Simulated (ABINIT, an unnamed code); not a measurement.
# A GW chain in ABINIT: CuCl (R3m), part 3 of 3

Wanted: ground state, empty states, screening and self-energy for CuCl (R3m).

ABINIT 10.8.3; LDA and many-body steps on it, plane waves. Known limits of the many-body steps: not at the basis limit; d shell near the gap, gap tends to lie low; coarse k mesh.

So far. Step 4 (Empty states on the mesh, 4×4×4 mesh, 109 bands): On this mesh the gap is 0.395 eV. Step 5 (Screening, 4×4×4 mesh, 101 bands, screening to 176.9 eV): Local fields lower ε∞ by 2 %. On a Γ-centred mesh this coarse the value itself is usually too large, while a short band sum pulls it down.

In doubt: a PseudoDojo file used here is known to give poor structures and forces, which bears on pressures, cells, forces and phonons.

### 6. Self-energy, 4×4×4 mesh, 101 bands, screening to 176.9 eV

The self-energy is evaluated for the states that the input lists, and the levels follow from it, in one-shot runs by the linearised quasiparticle equation.

This step: G0W0 on LDA, plane waves, norm-conserving pseudopotentials.

The input, run.abi:

```
acell 3*1.0 Angstrom
rprim 
  1.917158992637 1.106872260478 3.068559507900
  -1.917158992637 1.106872260478 3.068559507900
  -0.000000000000 -2.213744520957 3.068559507900
ntypat 2
znucl 29 17
natom 2
typat 1 2
xred 
  0.987294000000 0.987294000000 0.987294000000
  0.245706000000 0.245706000000 0.245706000000
pp_dirpath "pseudos"
pseudos "Cu.upf, Cl.upf"
ecut 38
ngkpt 4 4 4
nshiftk 1
shiftk 0 0 0
kptopt 1
chksymbreak 0
istwfk *1
occopt 1
irdwfk 1
optdriver 4
nband 101
gwcalctyp 0
ecutsigx 38
symsigma 1
nkptgw 1
kptgw 
  0.0000000000 0.0000000000 0.0000000000
bdgw 
  12 16
ecuteps 6.5
irdscr 1
ppmodel 1
indata_prefix "in"
outdata_prefix "out"
tmpdata_prefix "tmp"
```

The run is started by

```sh
$ OMP_NUM_THREADS=1 mpirun -n 4 abinit run.abi > log
```

Numbers of over 12 decimals in the logs are rounded to 6 here.

The program printed:

```text
.Version 10.8.3 of ABINIT. v10.8.2 released Aug 2026.

 Symmetries : space group R3 m (#160); Bravais hR (rhombohedral)
[... echo of the input left out ...]
== DATASET  1 ==================================================================
-   mpi_nproc: 4, omp_nthreads: 1 (-1 if OMP is not activated)

--- !DatasetInfo
iteration_state: {dtset: 1, }
dimensions: {natom: 2, nkpt: 13, mband: 101, nsppol: 1, nspinor: 1, nspden: 1, mpw: 2970, }
cutoff_energies: {ecut:  38.0, pawecutdg:  -1.0, }
electrons: {nelect:   2.60000000E+01, charge:   0.00000000E+00, occopt:   1.00000000E+00, tsmear:   1.00000000E-02, }

 SIGMA: Calculation of the GW corrections

 Based on a program developped by R.W. Godby, V. Olevano, G. Onida, and L. Reining.
 Incorporated in ABINIT by V. Olevano, G.-M. Rignanese, and M. Torrent.
.Using double precision arithmetic ; gwpc =  8

[... cell and pseudopotentials left out ...]
--------------------------------------------------------------------------------

 ==== K-mesh for the wavefunctions ====
 Number of points in the irreducible wedge :    13
[... list of points left out ...]
 Together with  6 symmetry operations and time-reversal symmetry
 yields    64 points in the full Brillouin Zone.

 ==== Q-mesh for screening function ====
 Number of points in the irreducible wedge :    13
[... list of points left out ...]
 Together with  6 symmetry operations and time-reversal symmetry
 yields    64 points in the full Brillouin Zone.

 vcoul_init : cutoff-mode = AUXILIARY_FUNCTION
 q-points for optical limit:   1
     1)      0.000010    0.000020    0.000030
 setmesh: FFT mesh size selected  =    40x   40x   40
          total number of points  =        64000

 Number of electrons calculated from density =   26.0000; Expected =   26.0000
 average of density, n =  0.098613
 r_s =    1.3427
 omega_plasma =   30.2917 [eV]

 === KS Band Gaps ===
  >>>> For spin  1
   Minimum direct gap =   0.3953 [eV], located at k-point      :   0.0000  0.0000  0.0000
   Fundamental gap    =   0.3953 [eV], Top of valence bands at :   0.0000  0.0000  0.0000
                                       Bottom of conduction at :   0.0000  0.0000  0.0000
 SIGMA fundamental parameters:
 PLASMON POLE MODEL  1
 number of plane-waves for SigmaX                 2921
 number of plane-waves for SigmaC and W            181
 number of plane-waves for wavefunctions          2921
 number of bands                                   101
 number of independent spin polarizations            1
 number of spinorial components                      1
 number of k-points in IBZ                          13
 number of q-points in IBZ                          13
 number of symmetry operations                       6
 number of k-points in BZ                           64
 number of q-points in BZ                           64
 number of frequencies for dSigma/dE                 9
 frequency step for dSigma/dE [eV]                0.25
 number of omega for Sigma on real axis              0
 max omega for Sigma on real axis  [eV]           0.00
 zcut for avoiding poles [eV]                     0.10

 EPSILON^-1 parameters (SCR file):
 dimension of the eps^-1 matrix on file            181
 dimension of the eps^-1 matrix used               181
 number of plane-waves for wavefunctions          2921
 number of bands                                   101
 number of q-points in IBZ                          13
 number of frequencies                               2
 number of real frequencies                          1
 number of imag frequencies                          1

 matrix elements of self-energy operator (all in [eV])

 Perturbative Calculation

--- !SelfEnergy_ee
iteration_state: {dtset: 1, }
kpoint     : [   0.000,    0.000,    0.000, ]
spin       : 1
KS_gap     :    0.395
QP_gap     :    1.391
Delta_QP_KS:    0.996
data: !SigmaeeData |
     Band     E0 <VxcDFT>   SigX SigC(E0)      Z dSigC/dE  Sig(E)    E-E0       E
       12   4.199 -28.327 -35.313   6.284   0.742  -0.348 -28.848  -0.520   3.678
       13   4.199 -28.327 -35.313   6.284   0.742  -0.348 -28.848  -0.520   3.678
       14   4.594 -11.479  -6.850  -4.040   0.809  -0.236 -11.003   0.476   5.070
       15  10.662 -11.649  -6.002  -4.647   0.819  -0.222 -10.831   0.818  11.480
       16  10.662 -11.649  -6.002  -4.647   0.819  -0.222 -10.831   0.818  11.480

== END DATASET(S) ==============================================================
================================================================================

 -outvars: echo values of variables after computation  --------
           etotal      0.0000000000E+00
            nband         101
             nkpt          13
          spgroup         160
 [... the other variables as echoed above ...]

 Calculation completed.
```

This step gave:

```
G0W0 gap on the points computed              : 1.392 eV
starting gap on the mesh                     : 0.3953 eV
k of the valence top                         : 0, 0, 0
k of the conduction bottom                   : 0, 0, 0
Z at the valence top                         : 0.742
Z at the conduction bottom                   : 0.809
least direct G0W0 gap on the computed points : 1.392 eV
```

The gap on the mesh goes from 0.40 eV to 1.39 eV, a correction of +1.00 eV.

Limits: finite bands, cutoff and mesh; d shell near the gap, gap tends to lie low; coarse k mesh. v1 is the top filled band, c1 the lowest empty one. The levels before and after the correction (eV, zero at the valence-band top of each column):

|  | conduction bottom | valence top |
| --- | --- | --- |
| Kohn-Sham | 0.40 | 0.00 |
| G0W0 | 1.39 | 0.00 |

|  | level | energy (eV) |
| --- | --- | --- |
| Kohn-Sham | Γ v2-v1 | 0.000 |
| Kohn-Sham | Γ c1 | 0.395 |
| Kohn-Sham | Γ c2-c3 | 6.464 |
| G0W0 | Γ v2-v1 | 0.000 |
| G0W0 | Γ c1 | 1.392 |
| G0W0 | Γ c2-c3 | 7.802 |

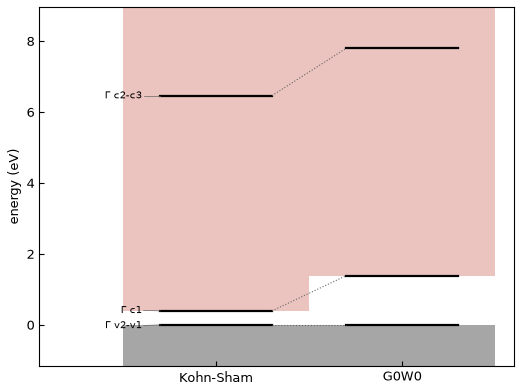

Levels before and after the correction. Shaded: valence and conduction bands.

### 8. Outcome

```json
{
 "LDA gap": "0.40 eV, direct",
 "G0W0 gap on the mesh": "1.39 eV",
 "GW settings": "4×4×4 mesh, 101 bands, screening to 176.9 eV, Godby-Needs plasmon pole",
 "known limits": "not at the basis limit; d shell near the gap, gap tends to lie low; coarse k mesh"
}
```

What this shows: G0W0 moves the gap on the mesh from 0.40 eV to 1.39 eV (+1.00 eV), with Z of 0.74 and 0.81 at the edges. Local fields lower the RPA ε∞ on this mesh from 24.36 to 23.78; a Γ-centred mesh this coarse tends to raise both, most where the direct gap is narrow, while a short band sum lowers them. Only 1 of the mesh's irreducible points was corrected, so a valley elsewhere could overtake. Bands and cutoff are finite, so the gap is not at the basis limit. The miss can reach some tenths of an eV and take either sign; the mesh is an error of its own. In the G0W0 run levels were corrected at 1 k point alone, so a gap called «on the mesh» is the least over those, and an edge elsewhere would be missed. The 4×4×4 mesh is coarse for this cell, which bears on the long-range parts of exchange and screening. A d shell, filled or nearly so, lies near the gap. One-shot GW converges very slowly in bands there, not always from below, and on a semilocal start the gap tends to come out low; starts rich in exact exchange can overshoot instead.

[Paths, hosts, dates, memory and timing lines, banners, echoed tables and standing remarks are left out of the program output.]

[Logs are printed without paths, hosts, clocks, repeated set-up lines and the standing remarks that a program may print on its own settings, such as how far it seeks lower states.]

[Runs of the session that timed out or met a known fault of the program may be left out.]

[Hosts, paths, dates, database ids (printed as entryN), source tags and the programs' standing remarks are cut or masked in the printed files.]

[G0W0 gaps are taken among the corrected bands and points alone; a level outside them can change the order at an edge.]

[Where the unnamed code stands beside ABINIT at settings called matched, ABINIT's density can come from a denser mesh and the files from another edition; pairs whose starting gaps differed by over 0.03 eV were left out, so agreement reads better than it is.]
